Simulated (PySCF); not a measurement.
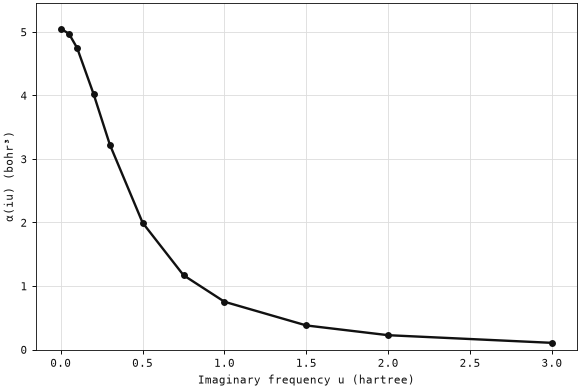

Dipole polarisability at imaginary frequency of neutral hydrogen (1s). Coupled response at the PBE0 level; PySCF, aug-cc-pVTZ, non-relativistic, unrestricted single determinants, no spin-orbit coupling.

Q: Describe the response.

A: The static dipole polarisability is 5.05 bohr³ (the recommended value is 4.51); α(iu) falls to half of it near u = 0.40 hartree. The Casimir–Polder integral gives C₆ = 7.73 hartree bohr⁶ for two such species.
